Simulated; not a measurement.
# SnP2O7 (P-1): Sn_P (site 1), q = 0, part 2 of 2

One charge state (0) of a antisite in SnP2O7 (P-1), run in a cell of 80 host atoms with 1 P taken out and 1 Sn put in.

Plane-wave PAW DFT, PBEsol; relaxation and single points of a defect supercell.

So far: The starting structure; Relaxation, PBEsol.

**2. Relaxation, PBEsol (continued)**

Level of this step: plane-wave PAW DFT, PBEsol; relaxation of all atoms of a defect supercell.

Step by step (22 of 25):

| step | energy less that of the first step (eV) | largest force component (eV/Å) |
| --- | --- | --- |
| 1 | 0.0000 | 26.9188 |
| 2 | -13.6462 | 8.9972 |
| 3 | -17.9991 | 2.2915 |
| 4 | -19.2202 | 0.4982 |
| 6 | -19.3429 | 0.5133 |
| 7 | -19.3805 | 0.1085 |
| 8 | -19.3881 | 0.0682 |
| 9 | -19.3838 | 0.1360 |
| 10 | -19.3894 | 0.0724 |
| 11 | -19.3899 | 0.0422 |
| 12 | -19.3892 | 0.0741 |
| 14 | -19.3918 | 0.0365 |
| 15 | -19.3926 | 0.0398 |
| 16 | -19.3946 | 0.1583 |
| 17 | -19.3984 | 0.1316 |
| 18 | -19.3994 | 0.1895 |
| 19 | -19.4034 | 0.0920 |
| 20 | -19.3842 | 0.5046 |
| 22 | -19.3982 | 0.1892 |
| 23 | -19.4077 | 0.0453 |
| 24 | -19.4081 | 0.0145 |
| 25 | -19.4081 | 0.0145 |

Relaxation steps 6, 9, 12, 20, 22 were tried and not accepted.

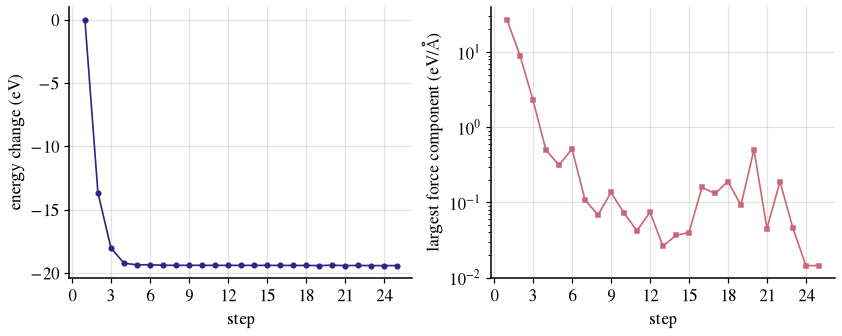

Energy and largest force along the relaxation.

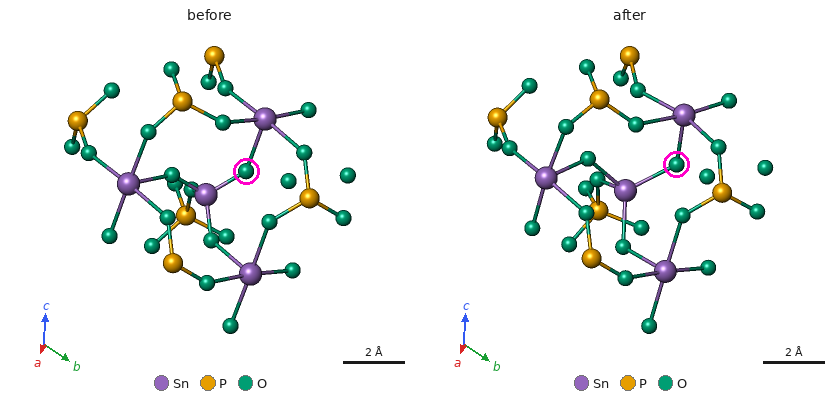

Before and after: the atoms that start within 5 Å of the centre. O53, which moves most, is ringed if it is among them. Bonds to atoms that aren't drawn are left out.

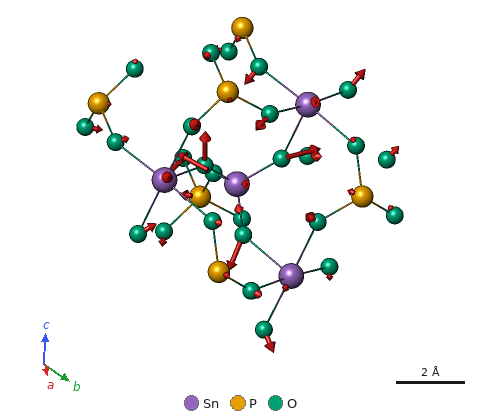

Displacements in the relaxation from the typed sites near the centre, exaggerated, the mean shift taken out; the longest in the cell stands for 0.56 Å. Bonds to atoms that aren't drawn are left out.

The atoms that moved most (Å, from the sites as typed, ahead of the random displacement, the mean shift of all atoms taken out):

| atom | dx | dy | dz | length |
| --- | --- | --- | --- | --- |
| O53 | 0.524 | -0.208 | 0.030 | 0.564 |
| O41 | -0.230 | -0.441 | -0.041 | 0.499 |
| O37 | -0.179 | -0.116 | -0.449 | 0.497 |
| O33 | 0.075 | 0.433 | -0.182 | 0.476 |
| O25 | -0.298 | -0.207 | 0.208 | 0.418 |
| O39 | 0.321 | -0.104 | 0.205 | 0.395 |
| O47 | -0.128 | -0.244 | -0.009 | 0.276 |
| O34 | 0.247 | 0.066 | -0.085 | 0.269 |

The largest force component ends at 0.0145 eV/Å, within the tolerance of 0.02 eV/Å. The energy fell by 19.41 eV, counted from the randomly displaced start.

Neighbours of Sn13 at the end:

| atom | distance (Å) |
| --- | --- |
| O25 | 1.908 |
| O53 | 1.912 |
| O37 | 1.978 |
| O33 | 1.998 |
| O52 | 3.050 |
| P9 | 3.083 |
| O47 | 3.293 |
| O45 | 3.304 |
| Sn8 | 3.319 |
| Sn1 | 3.337 |
| O61 | 3.363 |

**3. Levels and charges at this geometry**

Defect states can disperse in a cell of this size, so the energy is taken again at a 2×2×2 shifted mesh, on the relaxed structure. This run also reports how far each state near the gap is spread, and the spin density at the nuclei.

The sampling is now a 2×2×2 shifted mesh.

q0_M1.point/input.yaml reads:

```yaml
crystal:
  checkpoint: "../q0_M1.relax.run"
  host: checkpoint
basis:
  ecutwfc: 420
  xc_grid: 2
hamiltonian:
  xc: pbesol
kpoints:
  mp_grid: { grid: [2, 2, 2], shift: [0.5, 0.5, 0.5] }
magnetization:
  spin_polarized: true
  initial_magnetization: 1
  spin_locking: { lock_magnetization: hard }
scf:
  occupations: { method: fermi_dirac, width: 0.01 }
  max_iter: 60
output:
  forces: true
  eigenvalues: true
  charged_corrections:
    epsilon: [2.8, 2.77, 2.75]
    static_epsilon: [[6.3, 0.2, -0.02], [0.2, 6.28, -0.03], [-0.02, -0.03, 6.1]]
    defect_position: [0.381677, 0.295397, 0.361165]
  eigenstates: { localisation: true }
  populations: true
  efg: {}
  band_densities: [{ bands: [v1, v1] }, { bands: [c1, c1] }]
  write_density: true
  write_potential: true
  volumetric_format: npy
checkpoint:
  read: "../q0_M1.relax.run"
  write: "../q0_M1.point.run"
  compress: false
  write_wavefunctions: false
  write_every: 100000
```

Run with:

```bash
> dft run input.yaml --threads 4 --pin off --max-ram 7536MiB --backend cpu --events-out ev --progress --plain --runs-dir out
```

Numbers of over 12 decimals in the logs are rounded to 6 here.

The log of the run:

```text
[...]
crystal.checkpoint: the structure is that of <dir>, a `relax` run, at its step 25: its result, under pbesol at a charge of 0 e; 80 atoms read, 0 with a starting moment; crystal.structure_sha256 for this input is
Sn: output.efg is read without spin–orbit coupling, which moves field gradients at and beside such atoms by some per cent and up to a factor of two; PAW files take it under magnetization.noncollinear and magnetization.spin_orbit
[...]
Crystal: 80 atoms, lattice volume = 1093.435 Å³
Basis set: ecut = 420 eV, 21345 PW (Γ), exchange–correlation on 192×144×144 points (8 copies of the dense FFT grid, shifted against one another)
Bands: 349, of which v1, the nominal top of the filled ones, is band 269 counted from 1 (268 counted from 0)
Symmetry: 1 space group operations
[...]
k-points: 4 of 8 (time reversal used)
[...]
Starting moments: Σ|m| = 1 μB on 80 of 80 sites; this step starts from the density that it was given
[...]
SCF iter   8: F=-96075.568260 eV  HF=-96075.568260 eV  |F-HF|=1.88e-8  |Δ(HF+E_count)|=   5.72e-8  Δρ=6.88e-7 (↑6.24e-7 ↓6.88e-7)  dr2=1.57e-8  dr2_m=1.33e-9  M=1.000 μB ∫|m|=1.112 μB  ethr=1.86e-11  ⟨swp⟩=15.0  Hψ=19398  notcnv=0
SCF 1 converged in 8 iterations: F = -96075.568260 eV  dr2 = 1.57e-8
[...]
SCF converged after 8 iterations
Stability checked in part: among states of this total moment the steps that led to this state did not find it unstable. No probe was made; neither looks for a lower state of another moment (fixed_total_moment; see scf.lower_state_search)
Magnetization: 1.0000 μB (269.0000 up, 268.0000 down)
Absolute magnetization: 1.1137 μB (∫|ρ↑−ρ↓|, with the PAW one-centre terms)
[...]
Per-site moments (μB) at R_I (Å): [(6.246545655390086e-5, 0.812634), (-9.12066208553197e-5, 0.837735), (-5.585204714700645e-6, 0.835170), [... 77 left out ...]
Free energy (F): -96075.568260 eV
[...]
Internal energy: -96075.568259 eV  (E = F + TS)
E sigma→0 (E₀):  -96075.568260 eV
Entropy (-TS):   -0.000001 eV (-0.000 meV/atom)
Fermi energy:    3.536031 (↑ 5.314860, ↓ 3.534604) eV
[...]
--- Forces (eV/Å), atoms counted from 1 ---
  atom   1  Sn    -0.00438390     0.00101904    -0.00169618
  atom   2  Sn     0.00456170     0.00624985    -0.00597031
  [... 5 atoms left out ...]
  atom   8  Sn    -0.00430517     0.01400225     0.00103290
  atom   9  P     -0.00996259     0.00506413     0.00877738
  [... 3 atoms left out ...]
  atom  13  Sn    -0.00587588    -0.02141546    -0.01687032
  [... 11 atoms left out ...]
  atom  25  O      0.00366589    -0.00701890     0.02061543
  [... 7 atoms left out ...]
  atom  33  O     -0.00397818     0.00523450    -0.00638351
  [... 3 atoms left out ...]
  atom  37  O      0.00040176     0.00858021     0.01121328
  [... 9 atoms left out ...]
  atom  47  O      0.01229828    -0.01161762     0.00783003
  [... 4 atoms left out ...]
  atom  52  O      0.00561279    -0.00276683    -0.01159642
  atom  53  O     -0.00854797     0.00185092    -0.00346589
  [... 27 atoms left out ...]
  max |Σ_I F_I| component: 4.07e-5 eV/Å
--- PAW observables at the nuclei: V_zz in 10²¹ V/m², potentials from the cell's mean, atoms counted from 1 ---
  atom   1  Sn V_zz =   -10.470259   η = 0.0477   by run symmetry: allowed
            electrostatic potential = -8167.200846 V   contact ρ = 1234438.085847 e/Å³   contact ρ_s (e/Å³): all electrons -0.014391, valence -0.014001
  [... 12 lines on atoms farther from the defect left out ...]
  atom   8  Sn V_zz =   -13.305062   η = 0.8097   by run symmetry: allowed
[...]
atom   9  P  V_zz =    +0.833530   η = 0.7594   by run symmetry: allowed
[...]
atom  13  Sn V_zz =   -15.128422   η = 0.7691   by run symmetry: allowed
[...]
atom  25  O  V_zz =   +10.360479   η = 0.9679   by run symmetry: allowed
[...]
atom  33  O  V_zz =   -10.318938   η = 0.6255   by run symmetry: allowed
[...]
atom  37  O  V_zz =    +9.992314   η = 0.7701   by run symmetry: allowed
[...]
atom  47  O  V_zz =    -9.036186   η = 0.7561   by run symmetry: allowed
[...]
atom  52  O  V_zz =   +11.105803   η = 0.3510   by run symmetry: allowed
[...]
atom  53  O  V_zz =   -11.235951   η = 0.7669   by run symmetry: allowed
[...]
--- Band table (eV; the first three rows and the last of 8) ---
[...]
[... further k-points left out ...]
--- Löwdin populations: 80 sites ---
  site symbol       q [e]    m [muB]
     0     Sn     12.1976    -0.0004
     1     Sn     12.1621    -0.0005
  [... 5 atoms left out ...]
     7     Sn     12.2129    -0.0037
     8      P      2.8145    -0.0008
  [... 3 atoms left out ...]
    12     Sn     12.2472    -0.0128
  [... 11 atoms left out ...]
    24      O      6.7752    -0.0009
  [... 7 atoms left out ...]
    32      O      6.5828     0.5516
  [... 3 atoms left out ...]
    36      O      6.7460     0.0116
  [... 9 atoms left out ...]
    46      O      6.6467     0.2898
  [... 4 atoms left out ...]
    51      O      6.7732     0.0009
    52      O      6.7807     0.0082
  [... 27 atoms left out ...]
  spilling = 0.013121 (of n_electrons = 537.000000)
--- Band densities, each state counted as filled ---
  window                                       electrons  max residual (eV)  cut levels
  bands: [v1, v1]                    1.000000 + 1.000000             1.9e-4           0
  bands: [c1, c1]                    1.000000 + 1.000000             2.2e-4           0
```

Wall time 4.1 min (4 threads of Intel Xeon 6975P-C (Granite Rapids), shared host); peak memory 5 GiB; 16 min of CPU time.

Under PBEsol at a 2×2×2 shifted mesh the largest force component on this structure is 0.03 eV/Å.

From eigenstates.tsv, first k-point; energies on the run's zero. The participation number counts the atoms that a state is spread over, of 80; bands count from 0.

```
spin  band  energy (eV)  occupation  participation  largest share on  share
down   262        3.054        1.00           25.3               O45   0.10
down   263        3.071        1.00           34.0               O73   0.06
down   264        3.155        1.00           14.1               O63   0.15
down   265        3.206        1.00            8.8               O41   0.23
down   266        3.275        1.00            3.0               O25   0.57
down   267        3.407        1.00            2.6               O53   0.61
down   268        3.659        0.00            3.2               O33   0.48
down   269        7.491        0.00           15.2              Sn13   0.16
down   270        7.894        0.00           21.1               Sn7   0.16
down   271        8.012        0.00           34.0               Sn6   0.09
down   272        8.095        0.00           37.6               Sn6   0.08
  up   263        3.050        1.00           23.1               O42   0.11
  up   264        3.074        1.00           30.9               O73   0.08
  up   265        3.156        1.00           13.8               O63   0.16
  up   266        3.205        1.00            9.1               O41   0.23
  up   267        3.253        1.00            2.9               O25   0.57
  up   268        3.395        1.00            2.6               O53   0.61
  up   269        7.445        0.00           14.7              Sn13   0.17
  up   270        7.862        0.00           19.6               Sn7   0.17
  up   271        8.006        0.00           33.5               Sn6   0.09
  up   272        8.088        0.00           36.9               Sn6   0.08
  up   273        8.235        0.00           22.8               Sn2   0.15
```

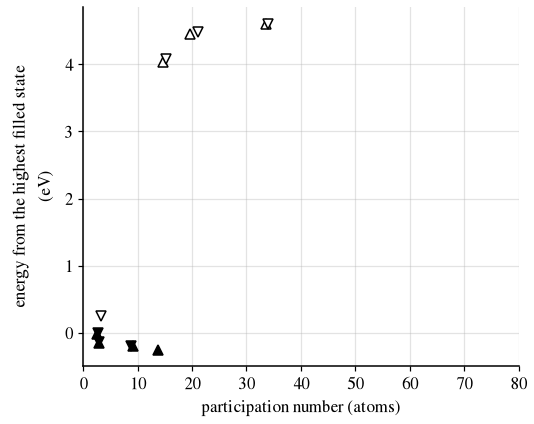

States next to the filling edge at the first k-point: energy against spread. Filled marks are occupied, open marks empty; triangles up and down are the spins.

Under PBEsol at the first k-point of a 2×2×2 shifted mesh, the highest filled state is spin down, spread over 3 of 80 atoms, and the lowest empty one, 0.25 eV above it, is spin down, spread over 3 of 80 atoms.

Valence electrons by atom (Löwdin), nearest atoms first, with the excess over far atoms of the same element, which can also hold differences between inequivalent host sites (the log counts sites from 0):

```
atom  distance from the centre (Å)  electrons  excess
Sn13                          0.13     12.247   0.081
 O33                          1.88      6.583  -0.178
 O25                          1.90      6.775   0.015
 O53                          2.00      6.781   0.020
 O37                          2.01      6.746  -0.015
 O52                          3.05      6.773   0.012
  P9                          3.14      2.815   0.018
 O47                          3.24      6.647  -0.114
```

The largest moments in the atoms' spheres: O33 0.47, O47 0.22, O62 0.06, O39 0.02, O58 0.01, O37 0.01 μB.

Contact couplings A = (2/3) μ0 ge μB gN μN ρs / (2S h), for each element's most abundant magnetic isotope:

| atom | isotope | distance from the centre (Å) | contact spin density (e/Å³) | A (MHz) |
| --- | --- | --- | --- | --- |
| Sn7 | 119Sn | 3.54 | -0.896 | 222.5 |
| Sn13 | 119Sn | 0.13 | -0.632 | 157.1 |
| Sn8 | 119Sn | 3.35 | -0.133 | 33.0 |
| P11 | 31P | 4.24 | -0.106 | -28.6 |
| O47 | 17O | 3.24 | 0.307 | -27.6 |
| O33 | 17O | 1.88 | 0.283 | -25.4 |
| P22 | 31P | 4.80 | -0.0446 | -12.0 |
| Sn2 | 119Sn | 5.74 | -0.0328 | 8.2 |
| Sn5 | 119Sn | 5.50 | -0.0159 | 3.9 |
| Sn1 | 119Sn | 3.35 | -0.0144 | 3.6 |

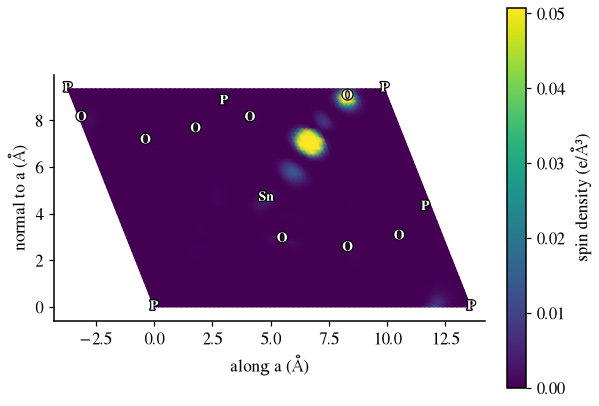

Spin density in the ac plane at fractional y = 0.295, through the centre, with atoms of Sn and P and O within 0.45 Å of it.

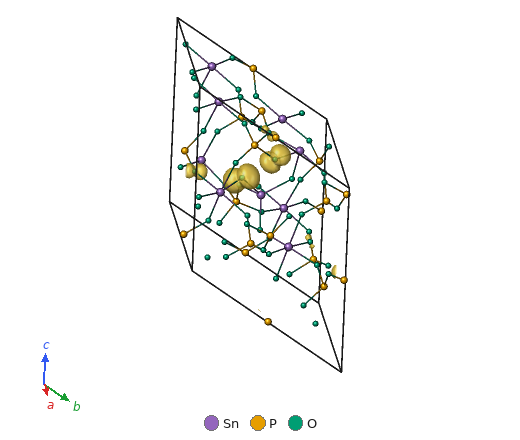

Surface of spin density = 0.038 e/Å³, which holds about 70 % of the integral of its size. Bonds to atoms that aren't drawn are left out.

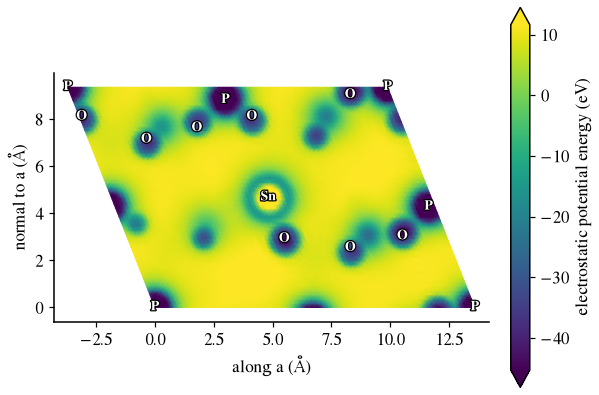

Electrostatic potential energy in the ac plane at fractional y = 0.295, through the centre, with atoms of Sn and P and O within 0.45 Å of it. With pseudopotentials it is smooth inside the atoms' cores, unlike the true potential.

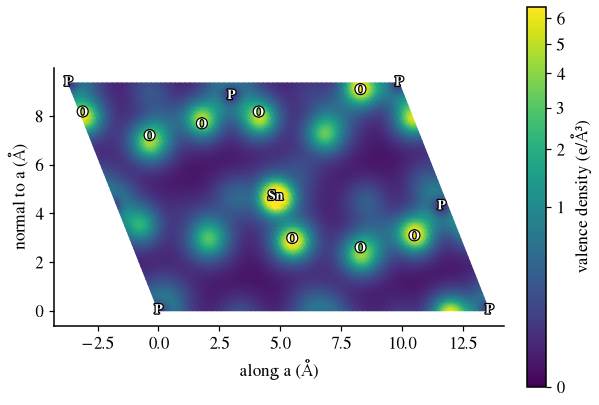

Valence density in the ac plane at fractional y = 0.295, through the centre, with atoms of Sn and P and O within 0.45 Å of it. It is the smooth field of the valence electrons, not physical close to the nuclei. The colour scale is stretched toward low values.

**4. What came out**

```yaml
charge: 0
total_moment: 1.00 μB, locked in the input
energy_gained_in_the_first_finished_relaxation_of_this_state_as_set_up: 19.41 eV, from the randomly displaced start
largest_displacement_from_the_ideal_sites: 0.56 Å
neighbours_of_sn13: O 1.91, O 1.91, O 1.98, O 2.00, O 3.05, P 3.08 Å
move_of_sn13_off_its_site: 0.13 Å
highest_filled_state_at_the_first_k_point: spin down, spread over 3 of 80 atoms
lowest_empty_state_at_the_first_k_point: 0.25 eV above it, spin down, spread over 3 of 80 atoms
largest_moment_in_an_atom_s_sphere: 0.47 μB on O33
largest_contact_hyperfine_coupling: 222 MHz (119Sn, Sn7)
```

What this shows: At charge 0 the cell relaxes by 19.41 eV from its start (a figure that depends in part on that start) in its first finished relaxation; after the last one (PBEsol) atoms stand up to 0.56 Å from the ideal sites; at the first k-point the highest filled state is spread over 3 of 80 atoms and the lowest empty one lies 0.25 eV above it. The energy fell by 19.408 eV from the randomly displaced start; against the sites as typed, O53 ends farthest off, by 0.56 Å, once the mean shift is taken out. Atoms in the farther half of the cell moved by 0.11 Å (median): the host may distort by itself, the coarse k-points may move its atoms, or the cell is too small for the defect's strain, so these moves and energies may not be those of an isolated defect. What this leaves open: PBEsol makes the gap too small and tends to spread out bound carriers; spin–orbit coupling, which can matter with heavy atoms, is left out.

[Logs are printed without paths, hosts, clocks, repeated set-up lines and the standing remarks that a program may print on its own settings, such as how far it seeks lower states.]

[Hosts, paths, dates, database ids (printed as entryN), source tags and the programs' standing remarks are cut or masked in the printed files.]

[A defect's name tells the site on which it was built; relaxed atoms can leave that site.]

[For some hosts the program warned that the k-mesh of the response run may be too coarse for force constants and the static dielectric constant; such warnings are not shown here.]
